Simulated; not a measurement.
# Charge state −1 of Ge_Ga in GaN (P6_3mc)

Aim: the structure, spin and electronic states of Ge_Ga in GaN (P6_3mc) with charge −1. The model is a cell of 72 host atoms with 1 Ga taken out and 1 Ge put in.

Main program and level: unnamed code; plane-wave PAW DFT, r2SCAN; relaxation and single points of a defect supercell at fixed charge in a uniform background.

## 1. The structure

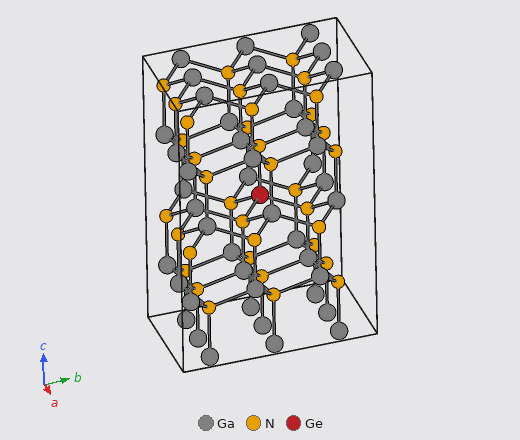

Start, viewed slightly off an axis; gallium grey, nitrogen orange, germanium red. Some periodic images of atoms are drawn too.

The cell holds 72 atoms: 35 Ga, 36 N and 1 Ge. Its edges and angles: a = 9.550 Å, b = 9.550 Å, c = 10.368 Å, α = 90.0°, β = 90.0°, γ = 120.0°. It derives from GaN (space group P6_3mc). Nearest the centre at fractional (0.444, 0.556, 0.500): Ge34 at 0.00 Å, N11 at 1.95 Å, N43 at 1.95 Å, N35 at 1.95 Å, N40 at 1.95 Å, Ga9 at 3.18 Å, Ga13 at 3.18 Å, Ga41 at 3.18 Å. The cell carries charge −1.

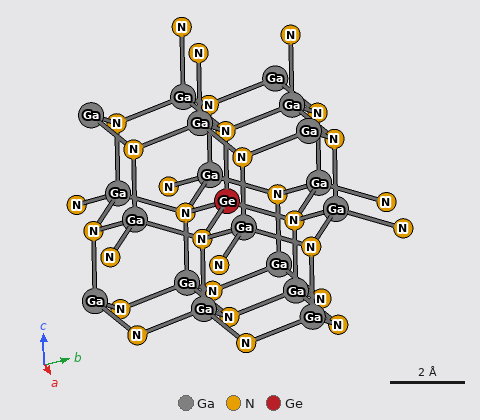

The atoms within 5 Å of the centre.

As a file:

```xyz
72
Lattice="9.5498 0.0000 0.0000 -4.7749 8.2704 0.0000 0.0000 0.0000 10.3677" Properties=species:S:1:pos:R:3 pbc="T T T"
Ga    1.5916    0.9189    2.5873
Ga    0.0000    1.8379    5.1792
N     1.5916    0.9189    4.5405
N     0.0000    1.8379    1.9486
Ga    1.5916    0.9189    7.7711
Ga    0.0000    1.8379   10.3630
N     1.5916    0.9189    9.7243
N     0.0000    1.8379    7.1324
Ga    0.0000    3.6757    2.5873
Ga   -1.5916    4.5947    5.1792
N     0.0000    3.6757    4.5405
N    -1.5916    4.5947    1.9486
Ga    0.0000    3.6757    7.7711
Ga   -1.5916    4.5947   10.3630
N     0.0000    3.6757    9.7243
N    -1.5916    4.5947    7.1324
Ga   -1.5916    6.4325    2.5873
Ga   -3.1833    7.3515    5.1792
N    -1.5916    6.4325    4.5405
N    -3.1833    7.3515    1.9486
Ga   -1.5916    6.4325    7.7711
Ga   -3.1833    7.3515   10.3630
N    -1.5916    6.4325    9.7243
N    -3.1833    7.3515    7.1324
Ga    4.7749    0.9189    2.5873
Ga    3.1833    1.8379    5.1792
N     4.7749    0.9189    4.5405
N     3.1833    1.8379    1.9486
Ga    4.7749    0.9189    7.7711
Ga    3.1833    1.8379   10.3630
N     4.7749    0.9189    9.7243
N     3.1833    1.8379    7.1324
Ga    3.1833    3.6757    2.5873
Ge    1.5916    4.5947    5.1792
N     3.1833    3.6757    4.5405
N     1.5916    4.5947    1.9486
Ga    3.1833    3.6757    7.7711
Ga    1.5916    4.5947   10.3630
N     3.1833    3.6757    9.7243
N     1.5916    4.5947    7.1324
Ga    1.5916    6.4325    2.5873
Ga    0.0000    7.3515    5.1792
N     1.5916    6.4325    4.5405
N     0.0000    7.3515    1.9486
Ga    1.5916    6.4325    7.7711
Ga    0.0000    7.3515   10.3630
N     1.5916    6.4325    9.7243
N     0.0000    7.3515    7.1324
Ga    7.9582    0.9189    2.5873
Ga    6.3665    1.8379    5.1792
N     7.9582    0.9189    4.5405
N     6.3665    1.8379    1.9486
Ga    7.9582    0.9189    7.7711
Ga    6.3665    1.8379   10.3630
N     7.9582    0.9189    9.7243
N     6.3665    1.8379    7.1324
Ga    6.3665    3.6757    2.5873
Ga    4.7749    4.5947    5.1792
N     6.3665    3.6757    4.5405
N     4.7749    4.5947    1.9486
Ga    6.3665    3.6757    7.7711
Ga    4.7749    4.5947   10.3630
N     6.3665    3.6757    9.7243
N     4.7749    4.5947    7.1324
Ga    4.7749    6.4325    2.5873
Ga    3.1833    7.3515    5.1792
N     4.7749    6.4325    4.5405
N     3.1833    7.3515    1.9486
Ga    4.7749    6.4325    7.7711
Ga    3.1833    7.3515   10.3630
N     4.7749    6.4325    9.7243
N     3.1833    7.3515    7.1324
```

Known beforehand: the electronic dielectric constant, (5.83, 5.83, 6.02), and the static one, (10.10, 10.10, 11.19), computed on the host (DFPT, PBEsol, on the r2SCAN cell), and a cell off the functional's own equilibrium shifts the ionic part.

The cell's shortest repeat is 9.5 Å.

Spin is on, and the cell's moment is fixed at 2 μB.

## 2. Relaxation, r2SCAN

Each atom starts 0.05 Å or so off its site in a random direction: a symmetric start keeps its symmetry, and would miss off-centre moves and Jahn–Teller distortions. Forces are taken at one point at (¼, ¼, ¼). The cell holds 1 electron more than the neutral one, with a uniform background that keeps it neutral on the whole. The moment is locked at 2 μB to get this spin state; other moments, where tried, are runs of their own.

qm1_M2.relax/input.yaml reads:

```yaml
crystal:
  lattice:
    - [3.18327254, 0.0, 0.0]
    - [-1.59163627, 2.75679489, 0.0]
    - [0.0, 0.0, 5.18383161]
  atoms:
    - { symbol: Ga, position: [0.66666667, 0.33333333, 0.49910624] }
    - { symbol: Ga, position: [0.33333333, 0.66666667, 0.99910624] }
    - { symbol: "N", position: [0.66666667, 0.33333333, 0.87589376] }
    - { symbol: "N", position: [0.33333333, 0.66666667, 0.37589376] }
  supercell: [3, 3, 2]
  defects: [{ substitution: { at: 33, symbol: Ge } }]
total_charge: -1
basis:
  ecutwfc: 500
  xc_grid: 2
hamiltonian:
  xc: r2scan
  pseudopotentials: { kind: paw, paw: { folder: soft_1 } }
kpoints:
  mp_grid: { grid: [1, 1, 1], shift: [0.25, 0.25, 0.25] }
magnetization:
  spin_polarized: true
  initial_magnetization: 2
  spin_locking: { lock_magnetization: hard }
scf:
  occupations: { method: fixed }
  max_iter: 60
output:
  forces: true
  charged_corrections: { epsilon: [5.83, 5.83, 6.02], static_epsilon: [10.1, 10.1, 11.19] }
relax:
  f_tol: 0.02
  max_steps: 80
  random_displacement: { amplitude: 0.05, seed: 7931 }
checkpoint:
  write: "../qm1_M2.relax.run"
  compress: false
  write_wavefunctions: true
  write_every: 100000
```

Started as:

```bash
$ dft run input.yaml --threads 4 --pin off --max-ram 15073MiB --backend cpu --events-out ev --progress --plain --runs-dir out
```

Numbers of over 12 decimals in the logs are rounded to 6 here.

The program printed:

```text
[... repeated set-up lines and file paths are left out, and long positions are rounded to six places ...]
Warning: This run holds its total moment fixed (magnetization.spin_locking.lock_magnetization: hard) and mixes its density by anderson or broyden (scf.mixing.algorithm, typed or taken by auto). [...]
Engine: dft, aarch64-unknown-linux-gnu
Pseudopotentials: kind: paw
Pseudopotential: Ga, paw, valence charge 13, recommended cutoff 500 eV (meta_gga), soft_1/Ga.paw
Pseudopotential: N, paw, valence charge 5, recommended cutoff 500 eV (meta_gga), soft_1/N.paw
Pseudopotential: Ge, paw, valence charge 14, recommended cutoff 500 eV (meta_gga), soft_1/Ge.paw
Functional definition: r2SCAN
  parameter k0 = 0.174
  parameter k1 = 0.065
  parameter a1 = 4.9479
  exchange = r2scan_x(k0 = k0, k1 = k1, a1 = a1)
  correlation = r2scan_c
Crystal: 72 atoms, lattice volume = 818.845 Å³
Basis set: ecut = 500 eV, 20899 PW (Γ), exchange–correlation on 144×144×160 points (8 copies of the dense FFT grid, shifted against one another)
Bands: 398, of which v1, the nominal top of the filled ones, is band 325 counted from 1 (324 counted from 0)
Symmetry: 1 space group operations
k-points: 1
Non-local potential: Ga, projectors of the file, l = 0: 2, l = 1: 2, l = 2: 3, l = 3: 1
Non-local potential: N, projectors of the file, l = 0: 2, l = 1: 2, l = 2: 1
Non-local potential: Ge, projectors of the file, l = 0: 2, l = 1: 2, l = 2: 3, l = 3: 1
PAW form: soft (Blöchl's): semilocal exchange-correlation on the pseudo side does not see the compensation charge
PAW frozen core: Ga, regenerated for the run's functional (the file was generated under x = pbe(κ = 0.804, μ = 0.219515), c = pbe(β = 0.066725))
PAW frozen core: N, regenerated for the run's functional (the file was generated under x = pbe(κ = 0.804, μ = 0.219515), c = pbe(β = 0.066725))
PAW frozen core: Ge, regenerated for the run's functional (the file was generated under x = pbe(κ = 0.804, μ = 0.219515), c = pbe(β = 0.066725))
PAW one-centre angular grid: Ga, 590 points (default); XC on 160 Gauss nodes
PAW one-centre angular grid: N, 302 points (default); XC on 160 Gauss nodes
PAW one-centre angular grid: Ge, 590 points (default); XC on 160 Gauss nodes
Initial density: superposition of atomic densities (chi_scale 0.1, normalization cell, long waves kept (reshape's long-wave potential 0.10 eV rms))
Starting moments: Σ|m| = 2 μB on 72 of 72 sites
Initial wavefunctions: pseudopotential atomic-orbital guess
Functional: x = r2scan, c = r2scan; τ floored in thin density (d = 2e-4 eV/Å³)
SCF iter   1: F=—  HF=-150861.670908 eV  |F-HF|=—  |Δ(HF+E_count)|=         —  Δρ=5.72e-2 (↑5.41e-2 ↓5.72e-2)  dr2=8.78e1  dr2_τ=2.61e0  dr2_m=8.82e-2  M=2.000 μB ∫|m|=2.068 μB  β_m=1.20  ethr=3.10e-3  ⟨swp⟩=4.0  Hψ=2710  notcnv=0  defer=134
preconditioner: auto → Resta (q_TF=auto, 2.625 Å⁻¹)  ε∞=4.4  [insulator: Δε(μ)=0.153 eV  Ē_g=17.933 eV  n_scr=236 (ndim 8)  ℏωp=33.1 eV  f_vac=0.000  ε∞_Penn≈4.4]
spin=Collinear: Resta preconditioning applied to the charge; magnetization (m = ρ↑ − ρ↓) channel mixes plain (no charge-response kernel on spin).
SCF iter   2: F=—  HF=-150847.802046 eV  |F-HF|=—  |Δ(HF+E_count)|=    1.39e1  Δρ=3.55e-2 (↑3.55e-2 ↓3.47e-2)  dr2=3.04e1  dr2_τ=1.30e-1  dr2_m=1.01e-2  M=2.000 μB ∫|m|=2.183 μB  β_m=1.20  ethr=3.10e-3  ⟨swp⟩=2.0  Hψ=1290  notcnv=0  defer=137  κ⁻¹=1.0e0(r=1)
SCF iter   3: F=—  HF=-150845.752185 eV  |F-HF|=—  |Δ(HF+E_count)|=    2.05e0  Δρ=1.69e-2 (↑1.64e-2 ↓1.69e-2)  dr2=4.90e0  dr2_τ=2.88e-2  dr2_m=4.10e-3  M=2.000 μB ∫|m|=2.243 μB  β_m=1.20  ethr=3.10e-3  ⟨swp⟩=3.0  Hψ=1307  notcnv=0  defer=139  κ⁻¹=7.5e-2(r=2)
SCF iter   4: F=—  HF=-150845.849768 eV  |F-HF|=—  |Δ(HF+E_count)|=   9.76e-2  Δρ=9.64e-3 (↑9.64e-3 ↓9.39e-3)  dr2=1.60e0  dr2_τ=1.55e-2  dr2_m=1.13e-3  M=2.000 μB ∫|m|=2.222 μB  β_m=1.20  ethr=7.54e-4  ⟨swp⟩=2.0  Hψ=878  notcnv=0  defer=140  κ⁻¹=1.0e-2(r=3)
SCF iter   5: F=—  HF=-150845.804916 eV  |F-HF|=—  |Δ(HF+E_count)|=   4.49e-2  Δρ=2.15e-3 (↑2.15e-3 ↓1.73e-3)  dr2=8.87e-2  dr2_τ=6.41e-4  dr2_m=1.40e-3  M=2.000 μB ∫|m|=2.199 μB  β_m=1.20  ethr=2.45e-4  ⟨swp⟩=2.0  Hψ=866  notcnv=0  defer=142  κ⁻¹=5.3e-4(r=4)
SCF iter   6: F=—  HF=-150845.830624 eV  |F-HF|=—  |Δ(HF+E_count)|=   2.57e-2  Δρ=1.72e-3 (↑1.44e-3 ↓1.72e-3)  dr2=3.59e-2  dr2_τ=2.60e-4  dr2_m=3.21e-4  M=2.000 μB ∫|m|=2.217 μB  β_m=1.20  ethr=1.37e-5  ⟨swp⟩=3.0  Hψ=1318  notcnv=0  defer=142  κ⁻¹=3.9e-4(r=5)
SCF iter   7: F=—  HF=-150845.855097 eV  |F-HF|=—  |Δ(HF+E_count)|=   2.45e-2  Δρ=9.32e-4 (↑9.32e-4 ↓8.46e-4)  dr2=1.22e-2  dr2_τ=7.09e-5  dr2_m=6.92e-5  M=2.000 μB ∫|m|=2.219 μB  β_m=1.20  ethr=5.53e-6  ⟨swp⟩=2.0  Hψ=1315  notcnv=0  defer=142  κ⁻¹=5.5e-5(r=6)
SCF iter   8: F=—  HF=-150845.860497 eV  |F-HF|=—  |Δ(HF+E_count)|=   5.40e-3  Δρ=2.17e-4 (↑2.17e-4 ↓2.10e-4)  dr2=1.21e-3  dr2_τ=1.35e-5  dr2_m=5.93e-5  M=2.000 μB ∫|m|=2.213 μB  β_m=1.20  ethr=1.88e-6  ⟨swp⟩=2.5  Hψ=1316  notcnv=0  defer=142  κ⁻¹=1.5e-5(r=7)
SCF iter   9: F=—  HF=-150845.860949 eV  |F-HF|=—  |Δ(HF+E_count)|=   4.52e-4  Δρ=1.12e-4 (↑1.03e-4 ↓1.12e-4)  dr2=1.80e-4  dr2_τ=2.26e-6  dr2_m=4.43e-6  M=2.000 μB ∫|m|=2.215 μB  β_m=1.20  ethr=1.86e-7  ⟨swp⟩=2.0  Hψ=1443  notcnv=0  defer=140  κ⁻¹=2.7e-6(r=8)
SCF iter  10: F=—  HF=-150845.861192 eV  |F-HF|=—  |Δ(HF+E_count)|=   2.44e-4  Δρ=6.89e-5 (↑6.89e-5 ↓6.22e-5)  dr2=5.87e-5  dr2_τ=8.08e-7  dr2_m=6.76e-7  M=2.000 μB ∫|m|=2.215 μB  β_m=1.20  ethr=2.77e-8  ⟨swp⟩=2.0  Hψ=1311  notcnv=0  defer=140  κ⁻¹=2.0e-6(r=8)
SCF iter  11: F=—  HF=-150845.861362 eV  |F-HF|=—  |Δ(HF+E_count)|=   1.70e-4  Δρ=3.08e-5 (↑2.90e-5 ↓3.08e-5)  dr2=1.09e-5  dr2_τ=1.35e-7  dr2_m=1.60e-7  M=2.000 μB ∫|m|=2.215 μB  β_m=1.20  ethr=9.02e-9  ⟨swp⟩=2.0  Hψ=1311  notcnv=0  defer=142  κ⁻¹=2.2e-6(r=8)
SCF iter  12: F=-150845.861393 eV  HF=-150845.861387 eV  |F-HF|=6.31e-6  |Δ(HF+E_count)|=   2.49e-5  Δρ=1.91e-5 (↑1.91e-5 ↓1.81e-5)  dr2=5.32e-6  dr2_τ=3.73e-8  dr2_m=2.17e-8  M=2.000 μB ∫|m|=2.215 μB  ethr=1.54e-9  ⟨swp⟩=3.0  Hψ=2088  notcnv=0
SCF 1 converged in 12 iterations: F = -150845.861393 eV  dr2 = 5.32e-6
  greatest PAW one-centre occupation: 0.998 electrons in one spin orbital (limit 2), on the Ge atom at site 33 (counted from 0), in its partial waves of l = 2
relax step   1: F+E_penalty+E_count = -150845.86139310 eV  Δ(F+E_penalty+E_count) = +0.000e0 eV  max|allowed force component| = 1.519e0 eV/Å  Δτ_max = 0.0000 Å  (12 SCF iters, dr2 threshold 1.00e-5 eV, accepted)
[... the SCF cycles and remarks between the steps are left out from here to the last step ...]
[...]
SCF iter   3: F=—  HF=-150847.698503 eV  |F-HF|=—  |Δ(HF+E_count)|=   3.02e-5  Δρ=1.33e-4 (↑1.27e-4 ↓1.33e-4)  dr2=2.22e-4  dr2_τ=9.22e-7  dr2_m=3.34e-7  M=2.000 μB ∫|m|=2.213 μB  β_m=1.20  ethr=9.17e-8  ⟨swp⟩=2.0  Hψ=772  notcnv=0  defer=135  κ⁻¹=7.5e-2(r=2)
SCF iter   4: F=—  HF=-150847.698536 eV  |F-HF|=—  |Δ(HF+E_count)|=   3.23e-5  Δρ=3.01e-5 (↑2.62e-5 ↓3.01e-5)  dr2=2.19e-5  dr2_τ=1.21e-7  dr2_m=5.16e-7  M=2.000 μB ∫|m|=2.213 μB  β_m=1.20  ethr=3.42e-8  ⟨swp⟩=2.0  Hψ=1311  notcnv=0  defer=135  κ⁻¹=4.8e-3(r=3)
SCF iter   5: F=—  HF=-150847.699047 eV  |F-HF|=—  |Δ(HF+E_count)|=   5.12e-4  Δρ=1.83e-5 (↑1.83e-5 ↓1.63e-5)  dr2=8.56e-6  dr2_τ=3.70e-8  dr2_m=7.71e-8  M=2.000 μB ∫|m|=2.213 μB  β_m=1.20  ethr=3.38e-9  ⟨swp⟩=2.0  Hψ=1307  notcnv=0  defer=135  κ⁻¹=2.4e-3(r=4)
SCF iter   6: F=—  HF=-150847.699049 eV  |F-HF|=—  |Δ(HF+E_count)|=   1.85e-6  Δρ=9.36e-6 (↑9.36e-6 ↓9.36e-6)  dr2=2.27e-6  dr2_τ=1.20e-8  dr2_m=5.18e-8  M=2.000 μB ∫|m|=2.213 μB  β_m=1.20  ethr=1.32e-9  ⟨swp⟩=2.0  Hψ=1057  notcnv=0  defer=135  κ⁻¹=6.2e-4(r=5)
SCF iter   7: F=—  HF=-150847.699049 eV  |F-HF|=—  |Δ(HF+E_count)|=   2.11e-7  Δρ=3.60e-6 (↑3.60e-6 ↓3.28e-6)  dr2=3.13e-7  dr2_τ=2.31e-9  dr2_m=2.72e-9  M=2.000 μB ∫|m|=2.213 μB  β_m=1.20  ethr=3.50e-10  ⟨swp⟩=2.0  Hψ=1309  notcnv=0  defer=135  κ⁻¹=1.5e-4(r=6)
SCF iter   8: F=-150847.699049 eV  HF=-150847.699049 eV  |F-HF|=1.10e-7  |Δ(HF+E_count)|=   6.39e-8  Δρ=1.47e-6 (↑1.47e-6 ↓1.36e-6)  dr2=4.61e-8  dr2_τ=2.84e-10  dr2_m=3.49e-10  M=2.000 μB ∫|m|=2.213 μB  ethr=1.54e-11  ⟨swp⟩=3.5  Hψ=2105  notcnv=0
SCF 9 converged in 8 iterations: F = -150847.699049 eV  dr2 = 4.61e-8
relax step   9: F+E_penalty+E_count = -150847.69904948 eV  Δ(F+E_penalty+E_count) = -9.385e-4 eV  max|allowed force component| = 1.469e-2 eV/Å  Δτ_max = 0.0074 Å  (8 SCF iters, accepted)
NSCF: frozen V_eff on 1 k-points
the band table was solved once a step of the walk had ended and its energy, with any forces and stress, was formed, with the checks that follow a solve (2958 applications of the Hamiltonian). They found nothing against the state; [...]
iter 1 solved again at ethr=7.11e-12 eV; its pass at ethr=3.10e-3 eV (dr2=4.62e-8 eV) is discarded
SCF iter   1: F=—  HF=-150847.699049 eV  |F-HF|=—  |Δ(HF+E_count)|=         —  Δρ=1.47e-6 (↑1.47e-6 ↓1.36e-6)  dr2=4.60e-8  dr2_τ=2.84e-10  dr2_m=3.48e-10  M=2.000 μB ∫|m|=2.213 μB  β_m=1.20  ethr=7.11e-12  ⟨swp⟩=1.0  Hψ=2210  notcnv=0
SCF iter   2: F=-150847.699049 eV  HF=-150847.699049 eV  |F-HF|=6.05e-8  |Δ(HF+E_count)|=   6.18e-8  Δρ=1.12e-6 (↑1.09e-6 ↓1.12e-6)  dr2=2.74e-8  dr2_τ=1.47e-10  dr2_m=2.71e-11  M=2.000 μB ∫|m|=2.213 μB  ethr=7.08e-12  ⟨swp⟩=2.5  Hψ=1563  notcnv=0
SCF 10 converged in 2 iterations: F = -150847.699049 eV  dr2 = 2.74e-8
NSCF: frozen V_eff on 1 k-points
the band table was solved once a step of the walk had ended and its energy, with any forces and stress, was formed, with the checks that follow a solve (2238 applications of the Hamiltonian). They found nothing against the state; [...]
SCF converged after 2 iterations
Stability not checked: this state was not tested for a lower state beside it, because the mixer in use, unlike msr1, does not test its closes by its own steps (another_mixer; see scf.mixing.algorithm and scf.lower_state_search)
Magnetization: 2.0000 μB (326.0000 up, 324.0000 down)
Absolute magnetization: 2.1512 μB (∫|ρ↑−ρ↓|, with the PAW one-centre terms)
Spin contamination: 0.0056 ħ² per cell (⟨S²⟩ above its minimum at these occupations)
Per-site moments (μB) at R_I (Å): [(0.00198752, 0.801152), (0.00231485, 0.803671), (0.020386, 0.801486), [... 69 left out ...]
Free energy (F): -150847.699049 eV
Harris-Foulkes:  -150847.699049 eV  (|F-HF|=6.05e-8)
Internal energy: -150847.699049 eV  (E = F + TS)
E sigma→0 (E₀):  -150847.699049 eV
Fermi energy:    13.323077 (↑ 13.398385, ↓ 9.190206) eV
--- Per-component energies (eV) ---
  E_band       = -615.089611
  E_kinetic    = 8659.868330
  E_local      = -51605.483452  (includes V_loc(G=0)·N_el)
  E_nonlocal   = -1599.853316
  E_hartree    = 32434.625908
  E_xc         = -4194.406282
  E_vxc        = -5073.978352  (∫ρ·V_xc dr)
  E_paw        = -77102.993115  (= ΣΔE_a)
  E_vpaw       = -16141.934863  (= ΣTr[D̂ρ^β])
  E_aug_tail   = 0.000825  (compensation charges beyond the density's cutoff)
  E_vtau       = 277.039480  (kinetic-family band-sum trace: ∫τ·v_τ [+ j·A + Jᵃ·Aᵃ] dr)
  E_ewald      = -57414.450568
  E_core_change = -25.007380  (= ΣΔE_core)
  E_smearing   = -0.000000  (= −TS)
  E_closure    = -0.000000  (closes the sum)
  E_deformation_potential = -18.115154  (in the stress; not in F)
  Σ components = -150847.699049   (vs F -150847.699049, Δ=0.00e0)
--- Forces (eV/Å), atoms counted from 1 ---
  atom   1  Ga     0.00023236     0.00000297     0.00473436
  atom   2  Ga     0.00438406    -0.00540833     0.00025957
  [... 6 atoms left out ...]
  atom   9  Ga    -0.00049194     0.00523549    -0.00409293
  [... 1 atom left out ...]
  atom  11  N      0.00494448     0.00700916    -0.00010575
  [... 1 atom left out ...]
  atom  13  Ga    -0.00288592     0.00183845     0.00407159
  [... 19 atoms left out ...]
  atom  33  Ga    -0.00217919     0.00477465    -0.00371550
  atom  34  Ge     0.01218928     0.01209103     0.00200235
  atom  35  N     -0.01444179     0.01467358     0.00946645
  [... 4 atoms left out ...]
  atom  40  N      0.00603939    -0.00181818    -0.01041811
  atom  41  Ga     0.00002168     0.00638083     0.00543166
  [... 1 atom left out ...]
  atom  43  N     -0.00291993     0.00148593    -0.00227209
  [... 1 atom left out ...]
  atom  45  Ga    -0.00319037     0.01359933    -0.00048602
  [... 27 atoms left out ...]
  max |Σ_I F_I| component: 4.69e-3 eV/Å
--- Charged-cell corrections in eV (Makov–Payne, q = -1.000 e, ε = [10.100, 10.100, 11.190]) ---
  F (periodic)     = -150847.699049  (uncorrected; the corrections below are reported, never added to it)
  E_corr1          = +0.209877  (monopole, q²α_M/2ε̄L, of the cell on which ε is isotropic)
  F Makov-Payne    = -150847.489172  (F + E_corr1; no measured alignment; for a localised charge, not one spread in a band: unchecked)
  no potential alignment in this run, which stands beside a crystal: run the host's input off dft write-host-input, and read the two finished runs by dft place-levels (neither reads a slab, a wire or a sheet, whose cell leaves a vacuum)
--- Band table (eV) ---
  k-point 0 ↑: bands = ["-14.5757", "-14.5719", "-14.5576", "-14.4936", [... 390 left out ...] "18.6261", "18.7270", "18.8892", "19.0361"]
  k-point 0 ↓: bands = ["-14.5278", "-14.5252", "-14.4456", "-14.4047", [... 390 left out ...] "18.6934", "18.7843", "18.9586", "19.0958"]
--- Relaxed structure (9 steps of the walk, 8 accepted, 0 SCFs on fresh bases) ---
  F+E_penalty+E_count = -150847.69904948 eV   max|allowed force component| = 1.469e-2 eV/Å
  atoms:
    - { symbol: Ga, position: [0.222353, 0.111742, 0.248953] }
    - { symbol: Ga, position: [0.111050, 0.223434, 0.499211] }
    [... 6 atoms left out ...]
    - { symbol: Ga, position: [0.219401, 0.444141, 0.244712] }
    [... 1 atom left out ...]
    - { symbol: N, position: [0.211828, 0.444288, 0.431086] }
    [... 1 atom left out ...]
    - { symbol: Ga, position: [0.221942, 0.446049, 0.751321] }
    [... 19 atoms left out ...]
    - { symbol: Ga, position: [0.557799, 0.444082, 0.244245] }
    - { symbol: Ge, position: [0.433886, 0.534645, 0.504701] }
    - { symbol: N, position: [0.565555, 0.443590, 0.430287] }
    [... 4 atoms left out ...]
    - { symbol: N, position: [0.447790, 0.563309, 0.697625] }
    - { symbol: Ga, position: [0.553241, 0.773513, 0.251053] }
    [... 1 atom left out ...]
    - { symbol: N, position: [0.546818, 0.761246, 0.442301] }
    [... 1 atom left out ...]
    - { symbol: Ga, position: [0.558691, 0.784237, 0.753525] }
    [... 27 atoms left out ...]
```

The job ended after 9.3 min (4 threads of Arm Neoverse V2, shared host; peak memory 5 GiB; 37 min of CPU time).

(Part 1 of 2 ends here.)

[Logs are printed without paths, hosts, clocks, repeated set-up lines and the standing remarks that a program may print on its own settings, such as how far it seeks lower states.]

[Hosts, paths, dates, database ids (printed as entryN), source tags and the programs' standing remarks are cut or masked in the printed files.]

[A defect's name tells the site on which it was built; relaxed atoms can leave that site.]

[For some hosts the program warned that the k-mesh of the response run may be too coarse for force constants and the static dielectric constant; such warnings are not shown here.]
